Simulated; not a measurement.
# Optical response of a layer of TeWSe (model structure), part 2 of 2

Wanted: the polarisability per area and the absorbance of a TeWSe (model structure) sheet. The structure is a model built here, which may or may not match a known phase.

DFT, PBE, plane-wave PAW, default files, scalar-relativistic, independent-particle optical response without local fields.

So far: Set-up; Relaxation.

## 3. Ground state and bands

The self-consistent density comes first; it also tells whether there is a gap, which decides the occupations and the need for a Drude term.

This step: DFT, PBE, plane-wave PAW, default files, scalar-relativistic, ground state.

The input, input.yaml:

```yaml
crystal:
  lattice:
    - [3.4373363471, 2.9e-09, 0.0]
    - [-1.7186681761, 2.9768205965, 0.0]
    - [0.0, 0.0, 30.7078389945]
  atoms:
    - { symbol: W, position: [0.6666666667, 0.3333333333, 0.3216197213] }
    - { symbol: Te, position: [0.0, 0.0, 0.2606399228] }
    - { symbol: Se, position: [0.0, 0.0, 0.3744947656] }
  periodic: [true, true, false]
kpoints:
  mp_grid: { grid: [8, 8, 1] }
  band_path:
    path:
      - [0.0, 0.0, 0.0]
      - [0.5, 0.0, 0.0]
      - [0.33333333, 0.33333333, 0.0]
      - [0.0, 0.0, 0.0]
    npoints: 20
scf:
  occupations: { method: fermi_dirac, width: 0.05 }
  n_extra_bands: 7
hamiltonian:
  xc: pbe
  pseudopotentials: { kind: paw }
output:
  forces: true
  stress: true
  populations: true
  write_bands: true
  write_density: true
  write_potential: true
  elf: true
  volumetric_format: npy
```

Run with:

```console
$ dft run input.yaml --threads 4 --pin off --max-ram 8192MiB --backend cpu --events-out ev --progress --plain --runs-dir out
```

Numbers of over 12 decimals in the logs are rounded to 6 here.

The log of the run:

```text
[...]
Crystal: 3 atoms, lattice volume = 314.213 Å³
Basis set: ecut = 420 eV, 6091 PW (Γ), exchange–correlation on 48×48×432 points (8 copies of the dense FFT grid, shifted against one another)
Bands: 30, of which v1, the nominal top of the filled ones, is band 23 counted from 1 (22 counted from 0)
Symmetry: 6 space group operations
[...]
k-points: 10 of 64 (time reversal used)
[...]
SCF iter   1: F=—  HF=-22834.700508 eV  |F-HF|=—  |Δ(HF+E_count)|=         —  Δρ=2.25e-3  dr2=4.97e-2  ethr=1.77e-3  ⟨swp⟩=15.6  Hψ=2242  notcnv=0
[...]
SCF iter   8: F=-22834.706123 eV  HF=-22834.706123 eV  |F-HF|=1.79e-7  |Δ(HF+E_count)|=   9.18e-7  Δρ=3.54e-6  dr2=5.47e-8  ethr=2.17e-10  ⟨swp⟩=28.9  Hψ=3294  notcnv=0
SCF 1 converged in 8 iterations: F = -22834.706123 eV  dr2 = 5.47e-8
[...]
NSCF: frozen V_eff on 61 k-points
WARN: The input density's exchange-correlation potential varies sharply where the density is thin. Do not read a vacuum level from v_tot or v_xc, or from such a field of the output density. On a cell that repeats whose density bears no net charge and no dipole along the vacuum's axis use v_es (v_loc + v_h of the components); under efield.dipole_correction with no amplitude use v_es + v_field, which holds any external [...]
SCF converged after 8 iterations
Free energy (F): -22834.706123 eV
[...]
Internal energy: -22834.706123 eV  (E = F + TS)
E sigma→0 (E₀):  -22834.706123 eV
Entropy (-TS):   -0.000000 eV (-0.000 meV/atom)
Fermi energy:    -4.243371 eV
[...]
--- Forces (eV/Å), atoms counted from 1 ---
  atom   1  W      0.00000000     0.00000000     0.00004865
  atom   2  Te    -0.00000000    -0.00000000     0.00029494
  atom   3  Se    -0.00000000     0.00000000    -0.00032966
  max |Σ_I F_I| component: 1.39e-5 eV/Å
--- 2D stress c σ (N/m, compression-positive) ---
       -0.002442       0.000000       0.000000
       -0.000000      -0.002442       0.000000
        0.000000       0.000000       0.000000
  P = ½ c Tr σ = -0.0024 N/m
--- Band table (eV; the first three rows and the last of 10) ---
  k-point 0: bands = [... 19 lower, -7.1233, -5.7836, -5.7836, -5.1173, -2.1063, -2.1063, -1.3547, -1.3547, ... 3 higher]
  k-point 1: bands = [... 19 lower, -7.0156, -6.0330, -6.0176, -5.1828, -2.5664, -2.2937, -2.0988, -1.4356, ... 3 higher]
  k-point 2: bands = [... 19 lower, -7.1079, -6.5220, -6.0524, -5.6732, -3.1963, -2.5769, -2.2506, -1.0915, ... 3 higher]
  k-point 9: bands = [... 19 lower, -8.2364, -8.0937, -6.9025, -5.0442, -3.3930, -2.4210, -1.9096, -0.6615, ... 3 higher]
  the weakly bound empty levels are not read free of the cell's end (no_gap_told)
--- Löwdin populations: 3 sites ---
  site symbol       q [e]
     0      W     13.7285
     1     Te     15.9355
     2     Se     16.1075
  spilling = 0.004969 (of n_electrons = 46.000000)
```

Run time: 8.6 s. Hardware: 4 threads of Intel Xeon Platinum 8259CL at 2.50GHz (Skylake/Cascade Lake), shared host; peak memory 0.84 GiB.

Read-outs, printed or worked out from the files:

```
free energy                  : -22834.7061 eV
Fermi energy                 : -4.243 eV
gap by band count            : 1.651 eV
electrons                    : 46
symmetry operations          : 6
gap on the path              : 1.350 eV
least direct gap on the path : 1.350 eV
```

There is a gap, 1.35 eV on the path, so no carriers' term is needed.

Electronic bands along the path, in eV, zero at the Fermi level; v1 is the highest filled band, c1 the lowest empty one:

```tsv
point	v4	v3	v2	v1	c1	c2	c3	c4
Γ	-2.88	-1.54	-1.54	-0.87	2.14	2.14	2.89	2.89
M	-3.40	-2.62	-1.56	-1.30	1.39	1.60	2.48	3.38
K	-4.09	-3.88	-2.71	-0.69	0.66	1.74	2.50	3.96
Γ	-2.88	-1.54	-1.54	-0.87	2.14	2.14	2.89	2.89
```

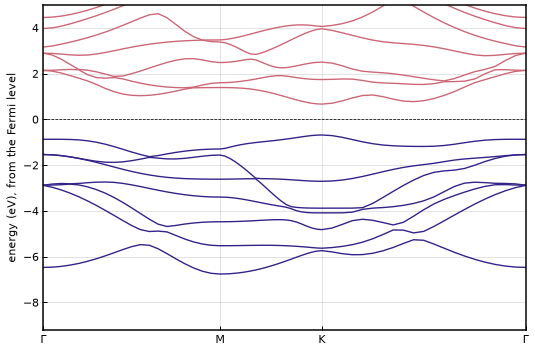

Electronic bands along the path; lines of filled and empty bands in two colours.

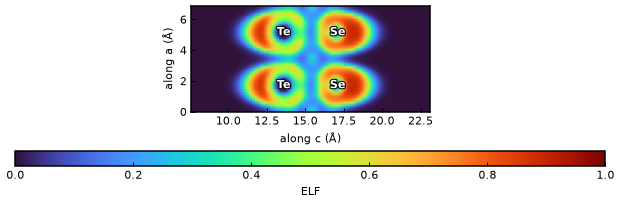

ELF in the ca plane at fractional y = 1.000, with atoms of Te and Se within 0.2 Å of it. It is the smooth field of the valence electrons, not physical close to the nuclei. The map starts off the cell's origin, so that atoms lie inside it. The far vacuum is left out of the map.

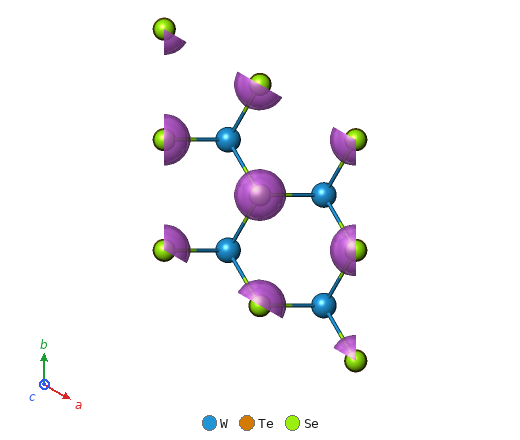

Surface of ELF = 0.81. 2×2×1 cells are drawn. Bonds to atoms that aren't drawn are left out.

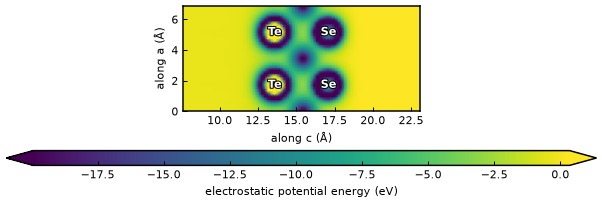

Electrostatic potential energy in the ca plane at fractional y = 1.000, with atoms of Te and Se within 0.2 Å of it. With pseudopotentials it is smooth inside the atoms' cores, unlike the true potential. The map starts off the cell's origin, so that atoms lie inside it. The far vacuum is left out of the map.

## 4. Spectrum

With the density converged, the vertical transitions are summed over the zone.

This step: DFT, PBE, plane-wave PAW, default files, scalar-relativistic, independent-particle optical response without local fields.

input.yaml, the sections that differ from step 3:

```yaml
kpoints:
  mp_grid: { grid: [8, 8, 1] }
scf:
  occupations: { method: fixed }
output:
  optics:
    e_range: [0, 15]
    de: 0.05
    sigma: 0.15
    nscf_kmesh: { grid: [21, 21, 1] }
    bands: { spectra_wanted_up_to: 15 }
# crystal, hamiltonian: as in step 3
```

The log of the run:

```text
[...]
Crystal: 3 atoms, lattice volume = 314.213 Å³
Basis set: ecut = 420 eV, 6091 PW (Γ)
Bands: 28, of which v1, the nominal top of the filled ones, is band 23 counted from 1 (22 counted from 0)
Symmetry: 6 space group operations
[...]
k-points: 10 of 64 (time reversal used)
[...]
SCF iter   1: F=—  HF=-22834.700951 eV  |F-HF|=—  |Δ(HF+E_count)|=         —  Δρ=2.26e-3  dr2=5.00e-2  ethr=1.77e-3  ⟨swp⟩=7.4  Hψ=1329  notcnv=0  defer=27
[...]
SCF iter  13: F=-22834.706124 eV  HF=-22834.706124 eV  |F-HF|=1.06e-10  |Δ(HF+E_count)|=  5.46e-11  Δρ=1.42e-8  dr2=7.00e-13  ethr=1.00e-12  ⟨swp⟩=19.1  Hψ=1785  notcnv=0
SCF 1 converged in 13 iterations: F = -22834.706124 eV  dr2 = 7.00e-13
[...]
output.optics: what the bands over the 84 summed would add to eps1, eps2 and the energy-loss function is held between a lower and an upper bound (7 Lanczos steps). eps1, eps2 and their loss function (loss_summed_bands) are given on every row as the summed bands alone make them. Along an axis, on a row where the two bounds hold the loss function to about 1 % of the greater of itself and 0.5 % of |1/eps|, its cell (loss_completed) is given, with the completed eps1 and eps2 that it is formed of (a cell that is left empty reads nan in the table and null in the record). The two bounds hold it so along every axis on all 301 rows up to 15.000 eV. [rest of the remark cut]
SCF converged after 13 iterations
Free energy (F): -22834.706124 eV
[...]
Internal energy: -22834.706124 eV  (E = F + TS)
E sigma→0 (E₀):  -22834.706124 eV
Fermi energy:    -5.043883 eV
[...]
--- Band table (eV; the first three rows and the last of 10) ---
  k-point 0: bands = [... 19 lower, -7.1231, -5.7833, -5.7833, -5.1170, -2.1060 (-2.1060°), -2.1060 (-2.1060°), -1.3543, -1.3543, ... 1 higher]
  k-point 1: bands = [... 19 lower, -7.0154, -6.0327, -6.0173, -5.1825, -2.5660, -2.2933, -2.0985, -1.4353, ... 1 higher]
  k-point 2: bands = [... 19 lower, -7.1076, -6.5216, -6.0521, -5.6729, -3.1959, -2.5766, -2.2503, -1.0912, ... 1 higher]
  k-point 9: bands = [... 19 lower, -8.2361, -8.0934, -6.9022, -5.0439, -3.3927, -2.4208, -1.9094, -0.6612, ... 1 higher]
  ° read free of the cell's end (the report's vacuum.weakly_bound_levels)
```

Run time: 86 s. Hardware: 4 threads; peak memory 1.7 GiB.

Numbers from this step:

| Quantity | Value |
| --- | --- |
| static polarisability along x | 9.006 Å |
| onset (0.5 % absorbance, or the direct gap if higher) | 1.350 eV |
| strongest absorbance peak | 3.756 eV |
| peak absorbance | 21.45 % |
| least direct gap on the mesh | 1.350 eV |
| bands summed | 84 |
| spectra valid up to | 22.52 eV |
| program's estimate of the k-sum error in Im epsilon | 0.96 % |
| electrons in the f-sum | 26.51 |

The absorbance of the free sheet, E ∥ x or y has structure finer than the step of the table below, so its rows give means over 0.5 eV, whole bins alone (the curve runs from 0 to 15 eV). Peaks (eV: height): 2.15: 13.9, 3.05: 20.6, 3.75: 21.4, 4.50: 19.5, 5.65: 18.7, 9.15: 14.4.

Table of absorbance of the free sheet, E ∥ x or y by photon energy; means over each step:

```tsv
photon energy (eV)	absorbance of the free sheet, E ∥ x or y (%)
0.5	0
1.0	0.0905
1.5	3.38
2.0	9.99
2.5	12.3
3.0	18.5
3.5	19.5
4.0	17.4
4.5	18.1
5.0	16.0
5.5	16.3
6.0	16.4
6.5	8.80
7.0	10.4
7.5	9.43
8.0	10.7
8.5	12.0
9.0	13.3
9.5	13.2
10.0	12.4
10.5	11.1
11.0	9.50
11.5	9.16
12.0	7.94
12.5	7.11
13.0	7.53
13.5	6.12
14.0	5.62
14.5	5.86
```

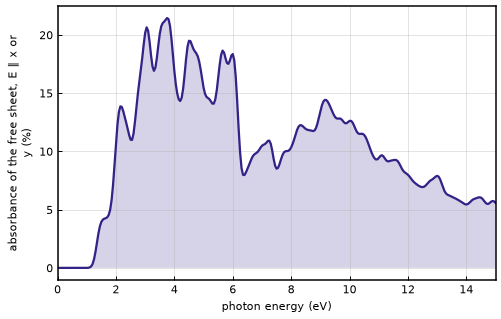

Absorbance of the free sheet, E ∥ x or y against photon energy.

The Im polarisability per area, E ∥ x or y has structure finer than the step of the table below, so its rows give means over 0.5 eV, whole bins alone (the curve runs from 0 to 15 eV). Peaks (eV: height): 2.15: 11.9, 3.05: 13.7, 3.60: 11.8, 4.50: 8.58.

Im polarisability per area, E ∥ x or y against photon energy; means over each step:

```tsv
photon energy (eV)	Im polarisability per area, E ∥ x or y (Å)
0.5	0
1.0	0.119
1.5	3.60
2.0	8.74
2.5	8.91
3.0	12.1
3.5	11.0
4.0	8.52
4.5	7.81
5.0	6.06
5.5	5.63
6.0	5.26
6.5	2.34
7.0	2.61
7.5	2.19
8.0	2.35
8.5	2.53
9.0	2.69
9.5	2.54
10.0	2.24
10.5	1.89
11.0	1.51
11.5	1.39
12.0	1.14
12.5	0.965
13.0	0.988
13.5	0.762
14.0	0.670
14.5	0.676
```

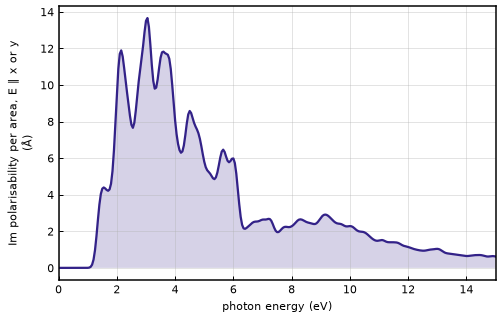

Im polarisability per area, E ∥ x or y, plotted against photon energy.

Table of Re polarisability per area, E ∥ x or y by photon energy:

```tsv
photon energy (eV)	Re polarisability per area, E ∥ x or y (Å)
0	9.01
1	10.8
2	14.3
3	6.12
4	-2.30
5	-2.38
6	-3.18
7	-1.42
8	-0.697
9	-0.710
10	-1.51
11	-1.52
12	-1.50
13	-1.28
14	-1.10
15	-1.07
```

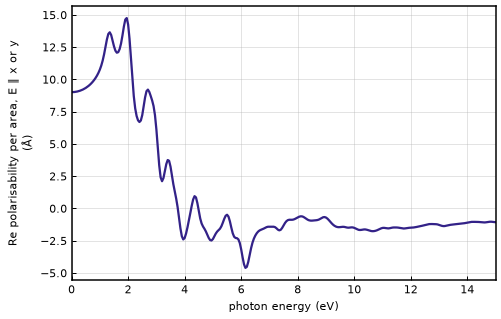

Re polarisability per area, E ∥ x or y against photon energy.

## 5. Static response with local fields

Perturbation theory gives the static response with local fields and the functional's kernel, and it needs no empty bands.

This step: DFT, PBE, plane-wave PAW, default files, scalar-relativistic, static field response by perturbation theory with local fields.

input.yaml: that of step 4 with these lines changed.

```diff
@@ -17,8 +17,2 @@
   pseudopotentials: { kind: paw }
-output:
-  optics:
-    e_range: [0, 15]
-    de: 0.05
-    sigma: 0.15
-    nscf_kmesh: { grid: [21, 21, 1] }
-    bands: { spectra_wanted_up_to: 15 }
+dielectric: {}
```

The log of the run:

```text
[...]
Crystal: 3 atoms, lattice volume = 314.213 Å³
Basis set: ecut = 420 eV, 6091 PW (Γ), exchange–correlation on 48×48×432 points (8 copies of the dense FFT grid, shifted against one another)
Bands: 28, of which v1, the nominal top of the filled ones, is band 23 counted from 1 (22 counted from 0)
Symmetry: 6 space group operations
k-points: 21 of 64 (irreducible under 2 space group operations, time reversal used)
[...]
SCF iter   1: F=—  HF=-22834.701341 eV  |F-HF|=—  |Δ(HF+E_count)|=         —  Δρ=2.26e-3  dr2=5.01e-2  ethr=1.77e-3  ⟨swp⟩=7.3  Hψ=2790  notcnv=0  defer=58
[...]
SCF iter  11: F=-22834.706123 eV  HF=-22834.706123 eV  |F-HF|=7.39e-10  |Δ(HF+E_count)|=  1.49e-10  Δρ=9.13e-8  dr2=2.31e-11  ethr=1.00e-12  ⟨swp⟩=20.4  Hψ=3876  notcnv=0
SCF 1 converged in 11 iterations: F = -22834.706123 eV  dr2 = 2.31e-11
[...]
DFPT response loops at Γ: preconditioner auto → none (the input reference at scf.mixing.eps_inf says where Resta's filter doesn't serve); β = 0.50; Broyden in place of MSR1
── the response to a field inside a basis, on 10×10×1 k-points: an SCF that follows is theirs, and a resumed run solves both again ──
Bands: 24, of which v1, the nominal top of the filled ones, is band 23 counted from 1 (22 counted from 0)
k-points: 30
[...]
Eigensolver: Dense (30 Hₖ)
SCF iter   1: F=—  HF=-22834.693411 eV  |F-HF|=—  |Δ(HF+E_count)|=         —  Δρ=7.66e-5  dr2=3.83e-6  ethr=1.00e-1
[...]
SCF iter   4: F=-22834.693419 eV  HF=-22834.693419 eV  |F-HF|=1.18e-8  |Δ(HF+E_count)|=   2.97e-7  Δρ=3.78e-6  dr2=5.28e-8  ethr=3.08e-9
SCF 1 converged in 4 iterations: F = -22834.693419 eV  dr2 = 5.28e-8
[...]
SCF converged after 11 iterations
Free energy (F): -22834.706123 eV
[...]
Internal energy: -22834.706123 eV  (E = F + TS)
E sigma→0 (E₀):  -22834.706123 eV
Fermi energy:    -5.043998 eV
[...]
--- Band table (eV; the first three rows and the last of 21) ---
  k-point 0: bands = [... 19 lower, -7.1232, -5.7834, -5.7834, -5.1171, -2.1061 (-2.1061°), -2.1061 (-2.1061°), -1.3545, -1.3545, ... 1 higher]
  k-point 1: bands = [... 19 lower, -7.0155, -6.0328, -6.0174, -5.1827, -2.5662, -2.2935, -2.0986, -1.4354, ... 1 higher]
  k-point 2: bands = [... 19 lower, -7.1077, -6.5217, -6.0522, -5.6730, -3.1961, -2.5767, -2.2504, -1.0914, ... 1 higher]
  k-point 20: bands = [... 19 lower, -8.1250, -7.9179, -6.6391, -5.3111, -3.1808, -2.6216, -2.1820, -0.7830, ... 1 higher]
  ° read free of the cell's end (the report's vacuum.weakly_bound_levels)
--- Dielectric response (ions clamped): 3 representative field directions + reference, inside a basis on a mesh of 100 k-points (Σ response iterations 21) ---
  ε∞ (high-frequency dielectric tensor):
        4.529673     0.000000     0.000000
        0.000000     4.529673     0.000000
        0.000000     0.000000     1.193255
  α∞ (the layer's polarisability for a field applied outside it; Å, Gaussian; ε∞ is over the cell's 30.708 Å):
        8.625292     0.000000     0.000000
        0.000000     8.625292     0.000000
        0.000000     0.000000     0.472248
  Born effective charges Z* (e; rows j = field, columns β = displacement):
    site 0:
        -1.89643   -0.00000   -0.00000
        -0.00000   -1.89643   -0.00000
        -0.00000   -0.00000   -0.10361
    site 1:
         1.39104    0.00000    0.00000
         0.00000    1.39104    0.00000
         0.00000    0.00000    0.06142
    site 2:
         0.50538    0.00000    0.00000
        -0.00000    0.50538    0.00000
         0.00000    0.00000    0.04218
  Z* charge neutrality: 1.695e-3 e pre-enforcement
  solved inside a basis spanned on kpoints, on 10×10×1 k-points transformed towards the longest dipole: ε∞ is read to err by 1.3e-2, Z* by 1.8e-2 e (field_mesh: kpoints solves on kpoints); Z* is corrected for what the basis lacks
```

It took 56 s on 4 threads; peak memory 1.5 GiB; 3.3 min of CPU time.

Numbers from this step:

| Quantity | Value |
| --- | --- |
| static polarisability along x | 8.625 Å |

Polarisability per area with local fields (Å):

```
8.63 0.00 0.00
0.00 8.63 0.00
0.00 0.00 0.47
```

Diagonal elements. Born, by row:

```tsv
atom	Z*xx (e)	Z*yy (e)	Z*zz (e)
W1	-1.896	-1.896	-0.104
Te2	1.391	1.391	0.061
Se3	0.505	0.505	0.042
```

The principal values of the polarisability per area with local fields are 0.47, 8.63 and 8.63 Å.

## 6. What came out

```
gap on the path                                                   : 1.35 eV
least direct gap on the path                                      : 1.35 eV
static polarisability along x                                     : 9.01 Å
onset (0.5 % absorbance, or the direct gap if higher)             : 1.35 eV
strongest absorbance peak                                         : 3.76 eV
peak absorbance                                                   : 21.4 %
static polarisability along x (static response with local fields) : 8.63 Å
```

What this shows: At this level (PBE, independent particles) the TeWSe sheet has a static in-plane polarisability of 9.01 Å (8.63 Å with local fields) and absorbs 13.4 % of green light at normal incidence. The gap on the path is direct, 1.35 eV. Lines 0.15 eV wide carry a tail of absorption under the direct gap, past the threshold already at 1.22 eV. In the base run the highest peak of the absorbance is 21.4 % of normally incident light, at 3.76 eV (E ∥ x, up to 15 eV). With local fields and the functional's kernel the static response is 8.63 against 9.01 for independent particles (-4 %). In the base spectrum excitons and phonon-assisted transitions are missing, and so are local fields; PBE gaps are as a rule too small, which pulls the onset down and the polarisability up. In the base run ε includes the program's bounded estimate of what the bands above those summed add. Spin-orbit coupling is left out although heavy atoms are present. In the base run the cell is 30.7 Å high, and the in-plane polarisability is (ε − 1) times that height over 4π; a run in another cell uses its own height.

[Logs are printed without paths, hosts, clocks, repeated set-up lines and the standing remarks that a program may print on its own settings, such as how far it seeks lower states.]

[Hosts, paths, dates, database ids (printed as entryN), source tags and the programs' standing remarks are cut or masked in the printed files.]
